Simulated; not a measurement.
**SiH₂ (singlet): a spread of methods, bases and active spaces at scale of all distances = 1.980**

Aim: run SiH₂ (singlet) at one geometry under a spread of methods, basis sets, frozen cores, active spaces and options, and see what each costs and gives.

Computed with an electronic-structure code, Gaussian basis. Level: the settings change from run to run.

### 1 The geometry

The geometry derives from a PBE0/def2-TZVP stationary point (not a proven minimum). All distances are scaled together.

3 atoms, charge 0, spin multiplicity 1.

Atoms are counted from 1 here; the program's logs count them from 0.

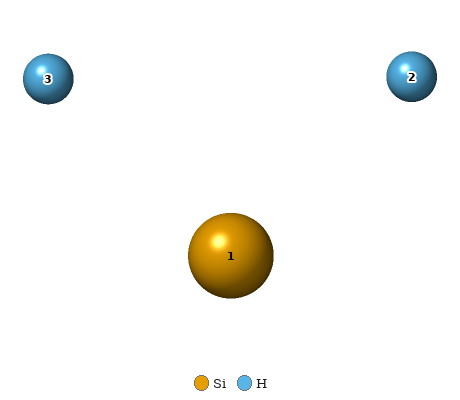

The structure; silicon amber, hydrogen blue; atoms are numbered from 1 in the order of the file.

### 2 CASCI(4,3)/cc-pVDZ

The input, in.yaml:

```yaml
crystal:
  periodic: [false, false, false]
  atoms:
    - {symbol: Si, position_ang: [0.000000, -0.141524, 0.000000]}
    - {symbol: H, position_ang: [0.000000, 1.971737, -2.158224]}
    - {symbol: H, position_ang: [0.000000, 1.971737, 2.158224]}
basis:
  gaussian: {orbitals: cc-pVDZ}
correlation: {active_space: {window: {electrons: 4, orbitals: 3}, fixed_orbitals: true}}
```

Launch:

```console
$ dft run in.yaml --threads 1 --pin off --events-out ev --progress --plain --max-ram 2393MiB
```

Output:

```text
Functional definition: HF
  name "HF"
  cite "Fock, Z. Phys. 61, 126 (1930) doi:10.1007/BF01340294"
  parent pbe
  exchange = exact_x
  correlation = 0
273 factors; integrals over basis functions are off by at most 2.1e-4 eV
mean field evaluation 1: about -7879.9097 eV, gradient 1.8e1 eV
mean field evaluation 2: about -7879.9104 eV, gradient 1.8e1 eV
mean field evaluation 4: about -7883.6887 eV, gradient 1.9e0 eV
mean field evaluation 8: about -7883.7221 eV, gradient 9.8e-4 eV
mean field evaluation 16: about -7882.8792 eV, gradient 1.0e1 eV
mean field evaluation 32: about -7883.7171 eV, gradient 8.5e-1 eV
mean field -7883.72214262 eV, -289.7214449624 hartree, gradient 2.4e-6 eV, S^2 0.000000; 5 other end points of the search recorded, 0 dependent functions left out
reference -7883.72214262 eV, -289.7214449624 hartree; 8, 8 occupied and 20, 20 virtual orbitals, 273 factors
state -7883.73263138 eV, -289.7218304174 hartree
Total energy: -7883.73263138 eV, -289.7218304174 hartree
```

Run time: 0.18 s. Hardware: 1 thread of Arm Neoverse V1, shared host.

From the report: 3 determinants; active occupations 2.00, 2.00, 0.00.

### 3 HF/cc-pVDZ

in.yaml, as its differences from that of step 2:

```diff
@@ -8,2 +8,4 @@
   gaussian: {orbitals: cc-pVDZ}
-correlation: {active_space: {window: {electrons: 4, orbitals: 3}, fixed_orbitals: true}}
+magnetization: {spin_polarized: false}
+hamiltonian: {xc: hf}
+output: {forces: true, orbitals: {seedname: orbitals}}
```

The command is unchanged.

Output (excerpt; [...] marks lines left out):

```text
Functional definition: HF
  name "HF"
  cite "Fock, Z. Phys. 61, 126 (1930) doi:10.1007/BF01340294"
  parent pbe
[...]
273 factors; integrals over basis functions are off by at most 2.1e-4 eV
[...]
mean field -7883.72214262 eV, -289.7214449624 hartree, gradient 1.9e-5 eV, S^2 0.000000; 0 other end points of the search recorded, 0 dependent functions left out
[...]
reference -7883.72214262 eV, -289.7214449624 hartree; 8, 8 occupied and 20, 20 virtual orbitals, 273 factors
Total energy: -7883.72214262 eV, -289.7214449624 hartree
Atom 0 at     0.000000    -0.141524     0.000000 Å, force    -0.000000     3.400077    -0.000000 eV/Å
Atom 1 at     0.000000     1.971737    -2.158224 Å, force    -0.000000    -1.700039     1.658762 eV/Å
Atom 2 at     0.000000     1.971737     2.158224 Å, force    -0.000000    -1.700039    -1.658762 eV/Å
Dipole moment:    -0.000000    -0.979513    -0.000000 e Å
```

Run time: 0.15 s. Hardware: 1 thread of Arm Neoverse V1, shared host.

### 4 CCSD on RHF/def2-SVPD

in.yaml, as its differences from that of step 3:

```diff
@@ -7,5 +7,5 @@
 basis:
-  gaussian: {orbitals: cc-pVDZ}
+  gaussian: {orbitals: def2-SVPD}
 magnetization: {spin_polarized: false}
-hamiltonian: {xc: hf}
-output: {forces: true, orbitals: {seedname: orbitals}}
+hamiltonian: {pseudopotentials: {relativity: scalar}}
+correlation: {method: ccsd, electrons: outside_noble_gas}
```

The command is unchanged.

Output (excerpt; [...] marks lines left out):

```text
Functional definition: HF
  name "HF"
  cite "Fock, Z. Phys. 61, 126 (1930) doi:10.1007/BF01340294"
  parent pbe
[...]
388 factors; integrals over basis functions are off by at most 4.6e-4 eV
[...]
mean field -7896.02213181 eV, -290.1734612280 hartree, gradient 1.4e-6 eV, S^2 0.000000; 5 other end points of the search recorded, 0 dependent functions left out; unrestricted orbitals would lower it
[...]
unrestricted determinant -7899.56947574 eV, -290.3038237128 hartree, S^2 1.8427
5 core orbitals not correlated: weight in the atoms' cores, before any rotation towards them, 1.000 or more for the frozen orbitals, at most 0.000 for the correlated occupied ones
reference -7896.02213181 eV, -290.1734612280 hartree; 3, 3 occupied and 32, 32 virtual orbitals, 388 factors
second order -3.57973820 eV of doubles, -0.00000000 eV of singles
cycle   1  -4.38358810 eV  change   -8.0e-1 eV  update   2.0e-1
[...]
cycle  15  -5.56020508 eV  change    9.0e-7 eV  update   5.2e-6
Total energy: -7901.58233689 eV, -290.3777949960 hartree
Relativity: scalar
```

Run time: 1.7 s. Hardware: 1 thread of Arm Neoverse V1, shared host.

From the report: correlation -5.5602 eV; T1 0.083; largest double amplitude 0.29.

### 5 CISD/STO-3G

The input, in.yaml:

```yaml
crystal:
  periodic: [false, false, false]
  atoms:
    - {symbol: Si, position_ang: [0.000000, -0.141524, 0.000000]}
    - {symbol: H, position_ang: [0.000000, 1.971737, -2.158224]}
    - {symbol: H, position_ang: [0.000000, 1.971737, 2.158224]}
basis:
  gaussian: {orbitals: STO-3G}
correlation: {active_space: {ras: {orbitals: [8, 0, 3], electrons: 16, max_holes: 2, max_particles: 2}, fixed_orbitals: true}}
```

The command is unchanged.

Output:

```text
Functional definition: HF
  name "HF"
  cite "Fock, Z. Phys. 61, 126 (1930) doi:10.1007/BF01340294"
  parent pbe
  exchange = exact_x
  correlation = 0
113 factors; integrals over basis functions are off by at most 1.1e-5 eV
mean field evaluation 1: about -7775.8898 eV, gradient 1.7e1 eV
mean field evaluation 2: about -7775.8961 eV, gradient 1.7e1 eV
mean field evaluation 4: about -7785.8871 eV, gradient 1.8e0 eV
mean field evaluation 8: about -7785.9140 eV, gradient 4.4e-1 eV
mean field evaluation 16: about -7779.0379 eV, gradient 4.2e0 eV
mean field evaluation 32: about -7778.1447 eV, gradient 2.2e1 eV
mean field evaluation 64: about -7782.2950 eV, gradient 1.7e-3 eV
mean field evaluation 96: about -7785.4145 eV, gradient 8.2e0 eV
mean field -7785.91058921 eV, -286.1269366738 hartree, gradient 4.0e-6 eV, S^2 0.000000; 10 other end points of the search recorded, 0 dependent functions left out
reference -7785.91058921 eV, -286.1269366738 hartree; 8, 8 occupied and 3, 3 virtual orbitals, 113 factors
state -7792.50541705 eV, -286.3692921267 hartree
Total energy: -7792.50541705 eV, -286.3692921267 hartree
```

Run time: 0.12 s. Hardware: 1 thread of Arm Neoverse V1, shared host.

From the report: 209 determinants.

### 6 CISD/aug-cc-pVDZ

The input, in.yaml:

```yaml
crystal:
  periodic: [false, false, false]
  atoms:
    - {symbol: Si, position_ang: [0.000000, -0.141524, 0.000000]}
    - {symbol: H, position_ang: [0.000000, 1.971737, -2.158224]}
    - {symbol: H, position_ang: [0.000000, 1.971737, 2.158224]}
basis:
  gaussian: {orbitals: aug-cc-pVDZ}
correlation: {active_space: {ras: {orbitals: [3, 0, 37], electrons: 6, max_holes: 2, max_particles: 2}, fixed_orbitals: true}}
```

Same command.

Output:

```text
Functional definition: HF
  name "HF"
  cite "Fock, Z. Phys. 61, 126 (1930) doi:10.1007/BF01340294"
  parent pbe
  exchange = exact_x
  correlation = 0
446 factors; integrals over basis functions are off by at most 5.1e-4 eV
mean field evaluation 1: about -7880.7137 eV, gradient 1.7e1 eV
mean field evaluation 2: about -7880.7137 eV, gradient 1.7e1 eV
mean field evaluation 4: about -7883.9005 eV, gradient 1.8e0 eV
mean field evaluation 8: about -7883.9369 eV, gradient 1.2e-3 eV
mean field evaluation 16: about -7881.1912 eV, gradient 1.6e1 eV
mean field evaluation 32: about -7883.8773 eV, gradient 2.6e0 eV
mean field -7883.93687276 eV, -289.7293361497 hartree, gradient 5.6e-7 eV, S^2 0.000000; 2 other end points of the search recorded, 0 dependent functions left out
reference -7883.93687276 eV, -289.7293361497 hartree; 8, 8 occupied and 37, 37 virtual orbitals, 446 factors
state -7888.57640245 eV, -289.8998357208 hartree
Total energy: -7888.57640245 eV, -289.8998357208 hartree
```

It took 0.87 s on 1 thread of Arm Neoverse V1, shared host.

From the report: 4,828 determinants.

### 7 BCCD(T) on UHF/cc-pVDZ

The input, in.yaml:

```yaml
crystal:
  periodic: [false, false, false]
  atoms:
    - {symbol: Si, position_ang: [0.000000, -0.141524, 0.000000]}
    - {symbol: H, position_ang: [0.000000, 1.971737, -2.158224]}
    - {symbol: H, position_ang: [0.000000, 1.971737, 2.158224]}
basis:
  gaussian: {orbitals: cc-pVDZ}
magnetization: {spin_polarized: true, initial_magnetization: 0}
correlation: {method: bccd_t, electrons: all}
scf: {omitted_lower_state_checks: [cluster_reference]}
```

The command is unchanged.

Output (excerpt; [...] marks lines left out):

```text
Functional definition: HF
  name "HF"
  cite "Fock, Z. Phys. 61, 126 (1930) doi:10.1007/BF01340294"
  parent pbe
[...]
273 factors; integrals over basis functions are off by at most 2.1e-4 eV
[...]
mean field -7887.32527081 eV, -289.8538574814 hartree, gradient 1.1e-6 eV, S^2 1.839065; 21 other end points of the search recorded, 0 dependent functions left out
reference -7887.32527081 eV, -289.8538574814 hartree; 8, 8 occupied and 20, 20 virtual orbitals, 273 factors
second order -1.45092856 eV of doubles, -0.00000000 eV of singles
cycle   1  -1.81800554 eV  change   -3.7e-1 eV  update   6.0e-2
[...]
cycle  19  -2.11155725 eV  change    3.6e-6 eV  update   2.5e-6
perturbative correction -0.10057112 eV, -0.0036959205 hartree
Total energy: -7889.53739919 eV, -289.9351516996 hartree
Checks for a lower state left out: cluster_reference
```

Wall time 1.6 s (1 thread of Arm Neoverse V1, shared host).

From the report: ⟨S²⟩ of the determinant 1.839 (pure singlet: 0.00); correlation -2.2121 eV; largest double amplitude 0.13. The determinant is far from a pure spin state, so its energy mixes those of several spin states (harmless only where they are near-degenerate, as at dissociation).

### 8 All runs side by side

Where basis and cores are those of an earlier FCI/cc-pVDZ run (-7889.6168 eV), and the state is the same kind, the miss against it is given.

```csv
level,correlated,functions,energy (eV),from FCI (meV),time
"CASCI(4,3)/cc-pVDZ",,28,-7883.7326,5884.2,0.18 s
HF/cc-pVDZ,,28,-7883.7221,5894.7,0.15 s
CCSD on RHF/def2-SVPD (relativity set),outside noble gas,40,-7901.5823,,1.7 s
CISD/STO-3G,all,11,-7792.5054,,0.12 s
CISD/aug-cc-pVDZ,outside noble gas,45,-7888.5764,,0.87 s
BCCD(T) on UHF/cc-pVDZ,all,28,-7889.5374,,1.6 s
```

### 9 What came out

```
      quantity                                          value
          runs                                              6
      quickest                            CISD/STO-3G, 0.12 s
       slowest  CCSD on RHF/def2-SVPD (relativity set), 1.7 s
nearest to FCI               CASCI(4,3)/cc-pVDZ (+5884.2 meV)
```

What this shows: Total energies in different bases or with other cores can't be set against each other. CCSD on RHF/def2-SVPD (relativity set) took 14 times as long as CISD/STO-3G. Among the comparable runs the misses span +5884 to +5895 meV.
